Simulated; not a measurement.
**BH₄O (doublet): correlated methods under varied settings at distance O1–H3 along a hydrogen transfer = 0.892 Å**

What do other methods and options give for BH₄O (doublet) at this geometry, and how long do they take?

The runs use an electronic-structure code, Gaussian basis; the settings change from run to run.

6 further runs of the same task are left out: 1 for a mislabelled method, 4 that didn't finish, 1 set aside as unsound or not needed.

## Step 1: The system

The geometry derives from fragments relaxed apart (PBE0/def2-TZVP) and kept rigid, so it is no stationary point. A hydrogen atom is moved between rigid fragments.

6 atoms, charge 0, spin multiplicity 2.

Atoms are counted from 1 here; the program's logs count them from 0.

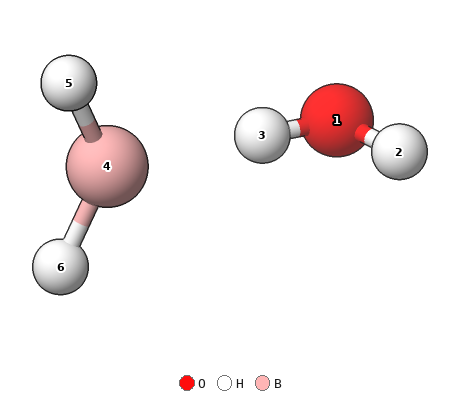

The geometry (oxygen red, hydrogen white, boron pink); atoms are numbered from 1 in the order of the file.

## Step 2: CCSD/STO-3G

The input, in.yaml:

```yaml
crystal:
  periodic: [false, false, false]
  atoms:
    - {symbol: O, position_ang: [-1.197553, -0.030281, 0.000000]}
    - {symbol: H, position_ang: [-1.446862, 0.896295, 0.000000]}
    - {symbol: H, position_ang: [-0.305553, -0.030281, 0.000000]}
    - {symbol: B, position_ang: [1.551447, -0.030281, 0.000000]}
    - {symbol: H, position_ang: [2.060520, -0.030281, 1.077008]}
    - {symbol: H, position_ang: [2.060520, -0.030281, -1.077009]}
basis:
  gaussian: {orbitals: STO-3G}
magnetization: {spin_polarized: false, initial_magnetization: 1}
hamiltonian: {xc: {name: B3LYP}}
correlation: {method: ccsd, electrons: valence, diis_vectors: 2}
output: {forces: true}
```

Started as:

```console
$ dft run in.yaml --threads 1 --pin off --events-out ev --progress --plain --max-ram 2393MiB
```

Output (excerpt; [...] marks lines left out):

```text
Functional definition: B3LYP
  name "B3LYP"
  cite "Stephens, Devlin, Chabalowski & Frisch, J. Phys. Chem. 98, 11623 (1994) doi:10.1021/j100096a001"
  cite "Becke, Phys. Rev. A 38, 3098 (1988) doi:10.1103/PhysRevA.38.3098"
  cite "Lee, Yang & Parr, Phys. Rev. B 37, 785 (1988) doi:10.1103/PhysRevB.37.785"
  cite "Vosko, Wilk & Nusair, Can. J. Phys. 58, 1200 (1980) doi:10.1139/p80-159"
[...]
180 factors; integrals over basis functions are off by at most 3.7e-5 eV
[...]
mean field -2745.46283346 eV, -100.8938981880 hartree, gradient 2.9e-7 eV, S^2 0.750000; 2 other end points of the search recorded, 0 dependent functions left out
[...]
2 core orbitals not correlated: weight in the atoms' cores, before any rotation towards them, 1.000 or more for the frozen orbitals, at most 0.000 for the correlated occupied ones
reference -2730.47351949 eV, -100.3430510599 hartree; 7, 6 occupied and 5, 6 virtual orbitals, 180 factors
second order -1.67293329 eV of doubles, -0.13889188 eV of singles
cycle   1  -2.25171831 eV  change   -4.4e-1 eV  update   4.9e-2
[...]
cycle  24  -2.49139314 eV  change   -1.8e-7 eV  update   6.7e-7
[...]
Total energy: -2732.96491263 eV, -100.4346080690 hartree
Atom 0 at    -1.197553    -0.030281     0.000000 Å, force    -9.844087    -3.939484    -0.000000 eV/Å
Atom 1 at    -1.446862     0.896295     0.000000 Å, force    -0.250927     3.300186     0.000000 eV/Å
Atom 2 at    -0.305553    -0.030281     0.000000 Å, force     9.188463     0.611972     0.000000 eV/Å
Atom 3 at     1.551447    -0.030281     0.000000 Å, force     0.632875     0.087700     0.000000 eV/Å
Atom 4 at     2.060520    -0.030281     1.077008 Å, force     0.136838    -0.030187    -0.315988 eV/Å
Atom 5 at     2.060520    -0.030281    -1.077009 Å, force     0.136838    -0.030187     0.315988 eV/Å
Dipole moment:     0.274590     0.248293    -0.000000 e Å
```

Wall time 1.3 s (1 thread of Arm Neoverse V2, shared host).

From the report: correlation -2.4914 eV; T1 0.018; largest double amplitude 0.06. The orbitals are Kohn-Sham ones, so correlation energy and T1 don't compare with those on Hartree-Fock orbitals.

## Step 3: CCSD(T) on UHF/6-31G*

Edit in.yaml of step 2 so:

```diff
@@ -10,6 +10,6 @@
 basis:
-  gaussian: {orbitals: STO-3G}
-magnetization: {spin_polarized: false, initial_magnetization: 1}
-hamiltonian: {xc: {name: B3LYP}}
-correlation: {method: ccsd, electrons: valence, diis_vectors: 2}
+  gaussian: {orbitals: "6-31G*"}
+magnetization: {spin_polarized: true, initial_magnetization: 1}
+correlation: {method: ccsd_t, electrons: outside_noble_gas, diis_vectors: 1}
+scf: {lower_state_search: light}
 output: {forces: true}
```

Launched as before.

Output (excerpt; [...] marks lines left out):

```text
Functional definition: HF
  name "HF"
  cite "Fock, Z. Phys. 61, 126 (1930) doi:10.1007/BF01340294"
  parent pbe
[...]
392 factors; integrals over basis functions are off by at most 6.6e-4 eV
[...]
mean field -2768.60759193 eV, -101.7444523738 hartree, gradient 7.4e-6 eV, S^2 0.754103; 4 other end points of the search recorded, 0 dependent functions left out
determinant -2768.60759193 eV, -101.7444523738 hartree, with singles and doubles -2775.89436625 eV, -102.0122363910 hartree
determinant -2767.19599391 eV, -101.6925771034 hartree, with singles and doubles -2774.65053766 eV, -101.9665265333 hartree
2 core orbitals not correlated: weight in the atoms' cores, before any rotation towards them, 1.000 or more for the frozen orbitals, at most 0.000 for the correlated occupied ones
reference -2768.60759193 eV, -101.7444523738 hartree; 7, 6 occupied and 29, 30 virtual orbitals, 392 factors
second order -6.61073046 eV of doubles, -0.00000000 eV of singles
cycle   1  -7.28676793 eV  change    6.4e-6 eV  update   3.4e-4
[...]
cycle  33  -7.28673815 eV  change    1.1e-8 eV  update   7.0e-7
perturbative correction -0.08916637 eV, -0.0032768036 hartree
[...]
Total energy: -2775.98349645 eV, -102.0155118652 hartree
Atom 0 at    -1.197553    -0.030281     0.000000 Å, force    -6.098718    -0.455721    -0.000000 eV/Å
Atom 1 at    -1.446862     0.896295     0.000000 Å, force    -0.200163     0.511718    -0.000000 eV/Å
Atom 2 at    -0.305553    -0.030281     0.000000 Å, force     5.253020    -0.070102     0.000000 eV/Å
Atom 3 at     1.551447    -0.030281     0.000000 Å, force     0.980680     0.081153    -0.000000 eV/Å
Atom 4 at     2.060520    -0.030281     1.077008 Å, force     0.032591    -0.033524     0.037411 eV/Å
Atom 5 at     2.060520    -0.030281    -1.077009 Å, force     0.032591    -0.033524    -0.037411 eV/Å
Dipole moment:     0.386182     0.333192     0.000000 e Å
```

Run time: 3.4 s. Hardware: 1 thread of Arm Neoverse V2, shared host.

From the report: ⟨S²⟩ of the determinant 0.754 (pure doublet: 0.75); correlation -7.3759 eV; T1 0.009; largest double amplitude 0.04.

## Step 4: BCCD(T) on UHF/STO-3G

Edit in.yaml of step 3 so:

```diff
@@ -10,6 +10,4 @@
 basis:
-  gaussian: {orbitals: "6-31G*"}
+  gaussian: {orbitals: STO-3G}
 magnetization: {spin_polarized: true, initial_magnetization: 1}
-correlation: {method: ccsd_t, electrons: outside_noble_gas, diis_vectors: 1}
-scf: {lower_state_search: light}
-output: {forces: true}
+correlation: {method: bccd_t, electrons: valence}
```

Launched as before.

Output (excerpt; [...] marks lines left out):

```text
Functional definition: HF
  name "HF"
  cite "Fock, Z. Phys. 61, 126 (1930) doi:10.1007/BF01340294"
  parent pbe
[...]
180 factors; integrals over basis functions are off by at most 3.7e-5 eV
[...]
mean field -2730.70155155 eV, -100.3514310836 hartree, gradient 2.6e-6 eV, S^2 0.753761; 1 other end points of the search recorded, 0 dependent functions left out
determinant -2730.70155155 eV, -100.3514310836 hartree, with singles and doubles -2732.98387208 eV, -100.4353048159 hartree
determinant -2729.04074171 eV, -100.2903974476 hartree, with singles and doubles -2731.50858491 eV, -100.3810890126 hartree
2 core orbitals not correlated: weight in the atoms' cores, before any rotation towards them, 1.000 or more for the frozen orbitals, at most 0.000 for the correlated occupied ones
reference -2730.70155155 eV, -100.3514310836 hartree; 7, 6 occupied and 5, 6 virtual orbitals, 180 factors
second order -1.58797225 eV of doubles, -0.00000000 eV of singles
cycle   1  -2.28189877 eV  change    4.2e-4 eV  update   2.3e-3
[...]
cycle   7  -2.28076619 eV  change    4.1e-7 eV  update   1.3e-5
perturbative correction -0.01098594 eV, -0.0004037260 hartree
Total energy: -2732.99330369 eV, -100.4356514211 hartree
```

Wall time 0.33 s (1 thread of Arm Neoverse V2, shared host).

From the report: ⟨S²⟩ of the determinant 0.754 (pure doublet: 0.75); correlation -2.2918 eV; largest double amplitude 0.06.

## Step 5: CCSD on UHF/def2-mTZVP

Edit in.yaml of step 4 so:

```diff
@@ -10,4 +10,5 @@
 basis:
-  gaussian: {orbitals: STO-3G}
+  gaussian: {orbitals: def2-mTZVP}
 magnetization: {spin_polarized: true, initial_magnetization: 1}
-correlation: {method: bccd_t, electrons: valence}
+correlation: {method: ccsd, electrons: all, diis_vectors: 1}
+scf: {omitted_lower_state_checks: [cluster_reference]}
```

Same command.

Output (excerpt; [...] marks lines left out):

```text
Functional definition: HF
  name "HF"
  cite "Fock, Z. Phys. 61, 126 (1930) doi:10.1007/BF01340294"
  parent pbe
[...]
531 factors; integrals over basis functions are off by at most 1.2e-3 eV
[...]
mean field -2769.83788736 eV, -101.7896648969 hartree, gradient 6.2e-6 eV, S^2 0.754351; 3 other end points of the search recorded, 0 dependent functions left out
reference -2769.83788736 eV, -101.7896648969 hartree; 9, 8 occupied and 46, 47 virtual orbitals, 531 factors
second order -8.18346050 eV of doubles, -0.00000000 eV of singles
cycle   1  -8.54356247 eV  change   -3.6e-1 eV  update   6.3e-2
[...]
cycle  24  -8.83472838 eV  change   -5.2e-7 eV  update   1.9e-5
Total energy: -2778.67261574 eV, -102.1143351765 hartree
Checks for a lower state left out: cluster_reference
```

Wall time 2.3 s (1 thread of Arm Neoverse V2, shared host).

From the report: ⟨S²⟩ of the determinant 0.754 (pure doublet: 0.75); correlation -8.8347 eV; T1 0.010; largest double amplitude 0.03.

## Step 6: The runs in one table

```
                          level         correlated  functions  energy (eV)    time
CCSD/STO-3G (on B3LYP orbitals)            valence         14   -2732.9649   1.3 s
          CCSD(T) on UHF/6-31G*  outside noble gas         38   -2775.9835   3.4 s
          BCCD(T) on UHF/STO-3G            valence         14   -2732.9933  0.33 s
         CCSD on UHF/def2-mTZVP                all         55   -2778.6726   2.3 s
```

## Step 7: Outcome

| quantity | value |
| --- | --- |
| runs | 4 |
| quickest | BCCD(T) on UHF/STO-3G, 0.33 s |
| slowest | CCSD(T) on UHF/6-31G*, 3.4 s |

In words: Total energies in different bases, with other cores or another treatment of relativity can't be set against each other. CCSD(T) on UHF/6-31G* took 10 times as long as BCCD(T) on UHF/STO-3G; the jobs differ in more than the method.
